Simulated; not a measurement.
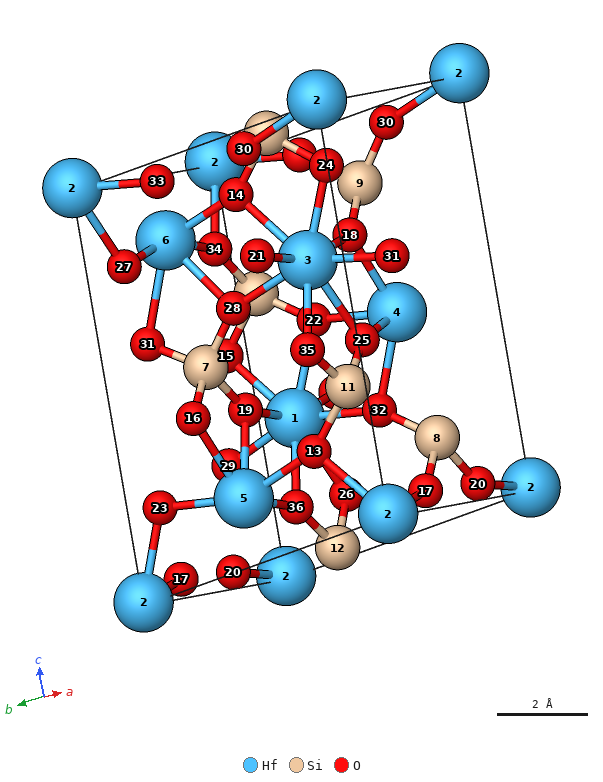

The structure as given in the input (ball-and-stick view of the cell of the calculation, seen at an oblique angle; atoms are numbered from 1 in the order of the input).

Run report: HfSiO4, geometry relaxation (part 1 of 3)

The run: geometry relaxation of HfSiO4 (P1, 36 atoms in the cell). Method and program: DFT PBE, scalar-relativistic, plane waves, PAW, no spin polarisation.

The structure derives from a Materials Project entry. It belongs to a series of runs on one base structure; here: the perfect supercell shaken and relaxed. Figures and captions count atoms from 1; the log counts them from 0 in places.

Input file:
```yaml
crystal:
  lattice:
    - [-6.6449050321, 0.0, 0.0]
    - [0.0, -6.6449050321, 0.0]
    - [3.3224525161, 3.3224525161, 9.0224221621]
  atoms:
    - { symbol: Hf, position: [0.6609095571, 0.6682349505, 0.340293049] }
    - { symbol: Hf, position: [0.9928565075, -0.0060256915, 0.0073214807] }
    - { symbol: Hf, position: [0.3392200911, 0.3317470318, 0.6698917946] }
    - { symbol: Hf, position: [0.7494124485, 0.2545374433, 0.501565451] }
    - { symbol: Hf, position: [0.0839377098, 0.5910074073, 0.1664104484] }
    - { symbol: Hf, position: [0.4240015305, 0.9138094878, 0.8364653954] }
    - { symbol: Si, position: [0.250717887, 0.7446811062, 0.5048699869] }
    - { symbol: Si, position: [0.5789745965, 0.0860224502, 0.1735330925] }
    - { symbol: Si, position: [0.9163438397, 0.4062695402, 0.8350217141] }
    - { symbol: Si, position: [0.8250624842, 0.8273282009, 0.6640193051] }
    - { symbol: Si, position: [0.1717705167, 0.1660635827, 0.3399773924] }
    - { symbol: Si, position: [0.499140335, 0.497452601, 0.001147835] }
    - { symbol: O, position: [0.1089835344, 0.3033144489, 0.2167998868] }
    - { symbol: O, position: [0.4460158113, 0.6248317729, 0.8837698666] }
    - { symbol: O, position: [0.7775573556, 0.9572846556, 0.5440164051] }
    - { symbol: O, position: [0.011499688, 0.6914785201, 0.3853091244] }
    - { symbol: O, position: [0.3383938858, 0.0299112231, 0.0487988121] }
    - { symbol: O, position: [0.6756021525, 0.3432093457, 0.7115314348] }
    - { symbol: O, position: [0.3794637515, 0.693016319, 0.3825117054] }
    - { symbol: O, position: [0.6956427334, 0.0261889659, 0.0425924828] }
    - { symbol: O, position: [0.0454916004, 0.3562731588, 0.7041843964] }
    - { symbol: O, position: [0.7747586027, 0.5931897676, 0.5537978088] }
    - { symbol: O, position: [0.0980152037, 0.9274298101, 0.2145483853] }
    - { symbol: O, position: [0.4405415691, 0.2543614558, 0.8755779767] }
    - { symbol: O, position: [0.4098049991, 0.2143012081, 0.447860399] }
    - { symbol: O, position: [0.7467372561, 0.5678687525, 0.1288371494] }
    - { symbol: O, position: [0.0773125278, 0.8940702264, 0.790759705] }
    - { symbol: O, position: [0.3064135287, 0.6311013499, 0.6196617152] }
    - { symbol: O, position: [0.6491367514, 0.9470146799, 0.2853223197] }
    - { symbol: O, position: [0.9748252692, 0.2973865334, 0.9546761077] }
    - { symbol: O, position: [0.3120576194, 0.9884581119, 0.6088729192] }
    - { symbol: O, position: [0.6458594701, 0.3283484944, 0.2875209736] }
    - { symbol: O, position: [0.980240161, 0.6559895417, 0.9520849989] }
    - { symbol: O, position: [0.7090761592, 0.8914409108, 0.7924484809] }
    - { symbol: O, position: [0.0429090471, 0.2237622195, 0.4493420867] }
    - { symbol: O, position: [0.3696747299, 0.5564525298, 0.1201034814] }
basis:
  ecutwfc: 420
  xc_grid: 2
kpoints:
  mp_grid: { grid: [2, 2, 2], shift: [0.0, 0.0, 0.0] }
hamiltonian:
  xc: pbe
scf:
  occupations: { method: gaussian, width: 0.02 }
output:
  forces: true
  stress: false
  eigenvalues: true
relax:
  adjacent_minimum: "off"
  f_tol: 0.03
  max_steps: 25
```

Command:
```bash
dft run input.yaml --threads 8 --pin off --max-ram 16384MiB --backend cpu --events-out ev --progress --plain --runs-dir out
```

Log:
```
Engine: dft, aarch64-unknown-linux-gnu
Pseudopotentials: kind: paw
Pseudopotential: Hf, paw, valence charge 26, recommended cutoff 420 eV (normal), Hf.paw
Pseudopotential: Si, paw, valence charge 4, recommended cutoff 420 eV (normal), Si.paw
Pseudopotential: O, paw, valence charge 6, recommended cutoff 420 eV (normal), O.paw
Functional definition: PBE
  parameter kappa = 0.804
  parameter beta = 0.06672455060314922
  exchange = pbe_x(kappa = kappa, mu = beta*pi^2/3)
  correlation = pbe_c(beta = beta)
Crystal: 36 atoms, lattice volume = 398.383 Å³
Basis set: ecut = 420 eV, 7671 PW (Γ), exchange–correlation on 90×90×144 points (8 copies of the dense FFT grid, shifted against one another)
Bands: 198, of which v1, the nominal top of the filled ones, is band 162 counted from 1 (161 counted from 0)
Symmetry: 1 space group operations
Space group: P1 (ITA 1), of the structure as read, at distance tolerance 7.4e-5 Å
k-points: 8
Non-local potential: Hf, projectors of the file, l = 0: 3, l = 1: 2, l = 2: 2, l = 3: 3
Non-local potential: Si, projectors of the file, l = 0: 2, l = 1: 2, l = 2: 2
Non-local potential: O, projectors of the file, l = 0: 2, l = 1: 2, l = 2: 1
PAW form: soft (Blöchl's): semilocal exchange-correlation on the pseudo side does not see the compensation charge
PAW one-centre angular grid: Hf, 590 points (default); XC on 64 Gauss nodes
PAW one-centre angular grid: Si, 110 points (default); XC on 64 Gauss nodes
PAW one-centre angular grid: O, 110 points (default); XC on 64 Gauss nodes
Initial density: superposition of atomic densities (neutral atoms: chi_scale 0, normalization atom), corrected by the library's trained network
Initial wavefunctions: pseudopotential atomic-orbital guess
Functional: x = pbe(κ = 0.804, μ = 0.2195149727645171), c = pbe(β = 0.06672455060314922)
SCF iter   1: F=—  HF=-111813.508244 eV  |F-HF|=—  |Δ(HF+E_count)|=         —  Δρ=2.16e-3  dr2=1.32e-2  ethr=1.77e-3  ⟨swp⟩=6.0  Hψ=6082  notcnv=0  defer=71
preconditioner: auto → Resta (q_TF=auto, 2.636 Å⁻¹)  ε∞=4.5  [insulator: Δε(μ)=4.873 eV  Ē_g=17.441 eV  σ=0.020 eV  W_gap=1.00  n_scr=118 (ndim 8)  ℏωp=32.9 eV  f_vac=0.050  D(μ)=0.00/eV (n_scr^D=0)  ε∞_Penn≈4.5]
SCF iter   2: F=—  HF=-111813.512487 eV  |F-HF|=—  |Δ(HF+E_count)|=   4.24e-3  Δρ=1.20e-3  dr2=3.16e-3  ethr=4.07e-6  ⟨swp⟩=2.0  Hψ=3088  notcnv=0  defer=236
SCF iter   3: F=—  HF=-111813.514842 eV  |F-HF|=—  |Δ(HF+E_count)|=   2.36e-3  Δρ=4.54e-4  dr2=8.12e-4  ethr=9.76e-7  ⟨swp⟩=2.0  Hψ=2518  notcnv=0  defer=236
SCF iter   4: F=—  HF=-111813.514931 eV  |F-HF|=—  |Δ(HF+E_count)|=   8.91e-5  Δρ=1.28e-4  dr2=8.68e-5  ethr=2.51e-7  ⟨swp⟩=2.0  Hψ=2431  notcnv=0  defer=236
iter 5 did not close the SCF: its close was put off for the readings that it lacked (scf_convergence_deferred on its scf_iter line)
SCF iter   5: F=-111813.514946 eV  HF=-111813.514945 eV  |F-HF|=1.18e-6  |Δ(HF+E_count)|=   1.40e-5  Δρ=6.03e-5  dr2=1.72e-5  ethr=2.68e-8  ⟨swp⟩=2.0  Hψ=2166  notcnv=0  defer=236
SCF iter   6: F=-111813.514950 eV  HF=-111813.514953 eV  |F-HF|=2.33e-6  |Δ(HF+E_count)|=   7.38e-6  Δρ=2.64e-5  dr2=2.37e-6  ethr=5.31e-9  ⟨swp⟩=9.4  Hψ=7187  notcnv=0
SCF 1 converged in 6 iterations: F = -111813.514950 eV  dr2 = 2.37e-6
  greatest PAW one-centre occupation: 0.999 electrons in one spin orbital (limit 2), on the Hf atom at site 3 (counted from 0), in its partial waves of l = 0
relax step   1: F+E_penalty+E_count = -111813.51495021 eV  Δ(F+E_penalty+E_count) = +0.000e0 eV  max|allowed force component| = 3.578e0 eV/Å  Δτ_max = 0.0000 Å  (6 SCF iters, dr2 threshold 2.25e-5 eV, accepted)
Initial density: handed on by an earlier stage of this run
Initial wavefunctions: those handed on with the density
iter 1 solved again at ethr=2.23e-4 eV; its pass at ethr=3.10e-3 eV (dr2=7.23e-1 eV) is discarded
SCF iter   1: F=—  HF=-111814.826741 eV  |F-HF|=—  |Δ(HF+E_count)|=         —  Δρ=1.61e-2  dr2=7.20e-1  ethr=2.23e-4  ⟨swp⟩=1.0  Hψ=5171  notcnv=0  defer=235
preconditioner: auto → Resta (q_TF=auto, 2.636 Å⁻¹)  ε∞=4.5  [insulator: Δε(μ)=5.114 eV  Ē_g=17.484 eV  σ=0.020 eV  W_gap=1.00  n_scr=118 (ndim 8)  ℏωp=32.9 eV  f_vac=0.053  D(μ)=0.00/eV (n_scr^D=0)  ε∞_Penn≈4.5]
SCF iter   2: F=—  HF=-111814.645968 eV  |F-HF|=—  |Δ(HF+E_count)|=   1.81e-1  Δρ=7.19e-3  dr2=1.14e-1  ethr=2.22e-4  ⟨swp⟩=3.0  Hψ=2686  notcnv=0  defer=235
SCF iter   3: F=—  HF=-111814.621965 eV  |F-HF|=—  |Δ(HF+E_count)|=   2.40e-2  Δρ=2.41e-3  dr2=1.37e-2  ethr=3.51e-5  ⟨swp⟩=3.6  Hψ=2714  notcnv=0  defer=235
SCF iter   4: F=—  HF=-111814.620506 eV  |F-HF|=—  |Δ(HF+E_count)|=   1.46e-3  Δρ=8.05e-4  dr2=1.97e-3  ethr=4.24e-6  ⟨swp⟩=2.0  Hψ=2548  notcnv=0  defer=235
SCF iter   5: F=—  HF=-111814.620478 eV  |F-HF|=—  |Δ(HF+E_count)|=   2.81e-5  Δρ=1.65e-4  dr2=1.49e-4  ethr=6.08e-7  ⟨swp⟩=2.1  Hψ=2338  notcnv=0  defer=235
SCF iter   6: F=—  HF=-111814.620523 eV  |F-HF|=—  |Δ(HF+E_count)|=   4.44e-5  Δρ=1.18e-4  dr2=4.75e-5  ethr=3.09e-8  ⟨swp⟩=10.2  Hψ=8087  notcnv=0
SCF iter   7: F=-111814.620498 eV  HF=-111814.620498 eV  |F-HF|=1.00e-7  |Δ(HF+E_count)|=   2.49e-5  Δρ=2.49e-5  dr2=2.62e-6  ethr=1.47e-8  ⟨swp⟩=6.0  Hψ=5685  notcnv=0
SCF 2 converged in 7 iterations: F = -111814.620498 eV  dr2 = 2.62e-6
  greatest PAW one-centre occupation: 0.999 electrons in one spin orbital (limit 2), on the Hf atom at site 1 (counted from 0), in its partial waves of l = 0
relax step   2: F+E_penalty+E_count = -111814.62049780 eV  Δ(F+E_penalty+E_count) = -1.106e0 eV  max|allowed force component| = 2.655e0 eV/Å  Δτ_max = 0.0942 Å  (7 SCF iters, dr2 threshold 1.00e-4 eV, accepted)
SCF iter   1: F=—  HF=-111815.290314 eV  |F-HF|=—  |Δ(HF+E_count)|=         —  Δρ=1.05e-2  dr2=3.34e-1  ethr=1.47e-3  ⟨swp⟩=4.0  Hψ=3343  notcnv=0  defer=237
preconditioner: auto → Resta (q_TF=auto, 2.636 Å⁻¹)  ε∞=4.5  [insulator: Δε(μ)=5.269 eV  Ē_g=17.496 eV  σ=0.020 eV  W_gap=1.00  n_scr=118 (ndim 8)  ℏωp=32.9 eV  f_vac=0.054  D(μ)=0.00/eV (n_scr^D=0)  ε∞_Penn≈4.5]
SCF iter   2: F=—  HF=-111815.206923 eV  |F-HF|=—  |Δ(HF+E_count)|=   8.34e-2  Δρ=4.96e-3  dr2=7.25e-2  ethr=1.03e-4  ⟨swp⟩=3.1  Hψ=3125  notcnv=0  defer=239
SCF iter   3: F=—  HF=-111815.189700 eV  |F-HF|=—  |Δ(HF+E_count)|=   1.72e-2  Δρ=1.82e-3  dr2=9.32e-3  ethr=2.24e-5  ⟨swp⟩=3.2  Hψ=2672  notcnv=0  defer=239
SCF iter   4: F=—  HF=-111815.188209 eV  |F-HF|=—  |Δ(HF+E_count)|=   1.49e-3  Δρ=5.01e-4  dr2=9.20e-4  ethr=2.88e-6  ⟨swp⟩=2.0  Hψ=2509  notcnv=0  defer=239
SCF iter   5: F=—  HF=-111815.188233 eV  |F-HF|=—  |Δ(HF+E_count)|=   2.36e-5  Δρ=1.35e-4  dr2=8.47e-5  ethr=3.09e-8  ⟨swp⟩=11.8  Hψ=8239  notcnv=0
SCF iter   6: F=-111815.188219 eV  HF=-111815.188244 eV  |F-HF|=2.50e-5  |Δ(HF+E_count)|=   1.08e-5  Δρ=7.35e-5  dr2=2.26e-5  ethr=2.61e-8  ⟨swp⟩=6.1  Hψ=5774  notcnv=0
SCF 3 converged in 6 iterations: F = -111815.188219 eV  dr2 = 2.26e-5
  greatest PAW one-centre occupation: 0.999 electrons in one spin orbital (limit 2), on the Hf atom at site 2 (counted from 0), in its partial waves of l = 0
relax step   3: F+E_penalty+E_count = -111815.18821870 eV  Δ(F+E_penalty+E_count) = -5.677e-1 eV  max|allowed force component| = 9.103e-2 eV/Å  Δτ_max = 0.0749 Å  (6 SCF iters, dr2 threshold 1.00e-4 eV, accepted)
SCF iter   1: F=—  HF=-111815.192360 eV  |F-HF|=—  |Δ(HF+E_count)|=         —  Δρ=1.18e-3  dr2=3.62e-3  ethr=1.06e-5  ⟨swp⟩=2.9  Hψ=3051  notcnv=0  defer=239
preconditioner: auto → Resta (q_TF=auto, 2.636 Å⁻¹)  ε∞=4.5  [insulator: Δε(μ)=5.317 eV  Ē_g=17.484 eV  σ=0.020 eV  W_gap=1.00  n_scr=118 (ndim 8)  ℏωp=32.9 eV  f_vac=0.054  D(μ)=0.00/eV (n_scr^D=0)  ε∞_Penn≈4.5]
SCF iter   2: F=—  HF=-111815.191477 eV  |F-HF|=—  |Δ(HF+E_count)|=   8.84e-4  Δρ=5.53e-4  dr2=7.01e-4  ethr=1.12e-6  ⟨swp⟩=2.0  Hψ=3011  notcnv=0  defer=239
SCF iter   3: F=—  HF=-111815.191336 eV  |F-HF|=—  |Δ(HF+E_count)|=   1.41e-4  Δρ=1.43e-4  dr2=5.03e-5  ethr=2.17e-7  ⟨swp⟩=2.0  Hψ=2642  notcnv=0  defer=239
SCF iter   4: F=—  HF=-111815.190741 eV  |F-HF|=—  |Δ(HF+E_count)|=   5.94e-4  Δρ=5.67e-5  dr2=9.63e-6  ethr=1.55e-8  ⟨swp⟩=2.0  Hψ=2641  notcnv=0  defer=239
SCF iter   5: F=—  HF=-111815.190739 eV  |F-HF|=—  |Δ(HF+E_count)|=   2.09e-6  Δρ=2.02e-5  dr2=1.53e-6  ethr=2.97e-9  ⟨swp⟩=2.0  Hψ=2588  notcnv=0  defer=239
SCF iter   6: F=—  HF=-111815.190739 eV  |F-HF|=—  |Δ(HF+E_count)|=   9.05e-8  Δρ=7.95e-6  dr2=2.75e-7  ethr=4.72e-10  ⟨swp⟩=2.0  Hψ=2424  notcnv=0  defer=239
SCF iter   7: F=-111815.190740 eV  HF=-111815.190740 eV  |F-HF|=6.71e-9  |Δ(HF+E_count)|=   8.66e-8  Δρ=1.92e-6  dr2=2.01e-8  ethr=3.09e-11  ⟨swp⟩=10.0  Hψ=6944  notcnv=0
SCF 4 converged in 7 iterations: F = -111815.190740 eV  dr2 = 2.01e-8
  greatest PAW one-centre occupation: 0.999 electrons in one spin orbital (limit 2), on the Hf atom at site 0 (counted from 0), in its partial waves of l = 0
relax step   4: F+E_penalty+E_count = -111815.19073951 eV  Δ(F+E_penalty+E_count) = -2.521e-3 eV  max|allowed force component| = 1.513e-3 eV/Å  Δτ_max = 0.0074 Å  (7 SCF iters, accepted)
```

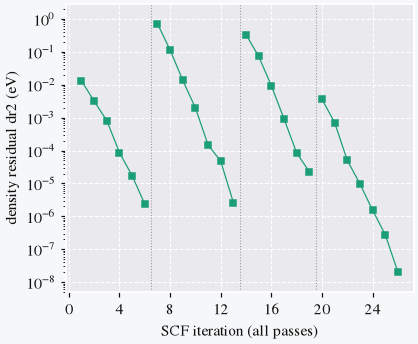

Convergence of the self-consistent field: density residual dr2 against the SCF iteration. The dotted lines part the SCF passes of the relaxation: geometry steps, rejected trials and re-solves on a re-selected basis. The passes take 6, 7, 6 and 7 iterations.

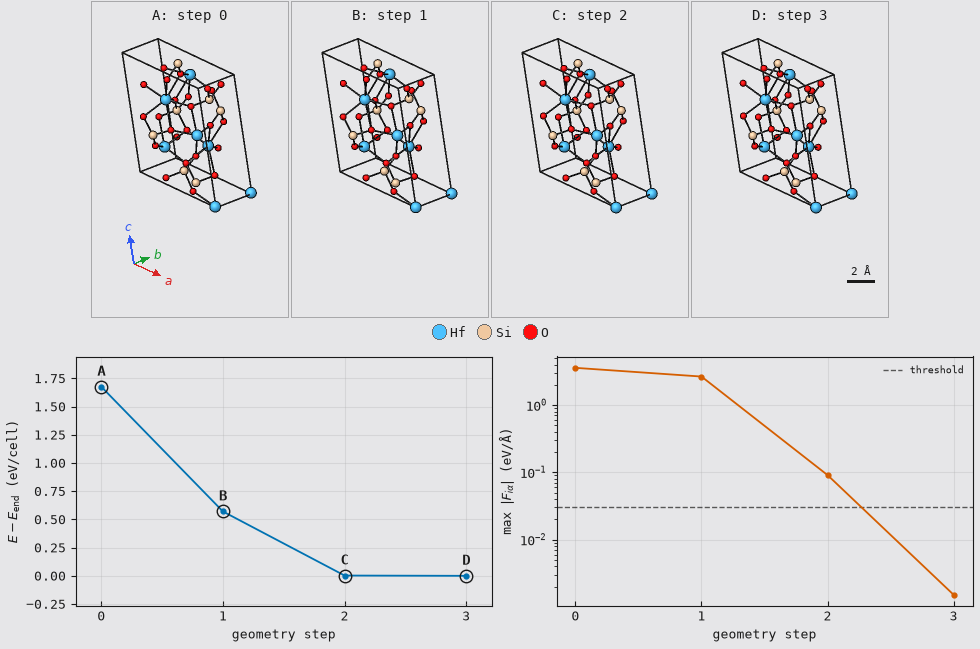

Frames of the relaxation (ball-and-stick view of the cell of the calculation, seen slightly off an axis) above the curves, on which the letters mark them (the first geometry is step 0 here and step 1 in the log).

Time and hardware: the PBE relaxation behind this (36 atoms in its input) took 32 s of wall time on 8 threads of Arm Neoverse V1, with a peak memory of 2.7 GiB. The host was shared, and the program was a development build.
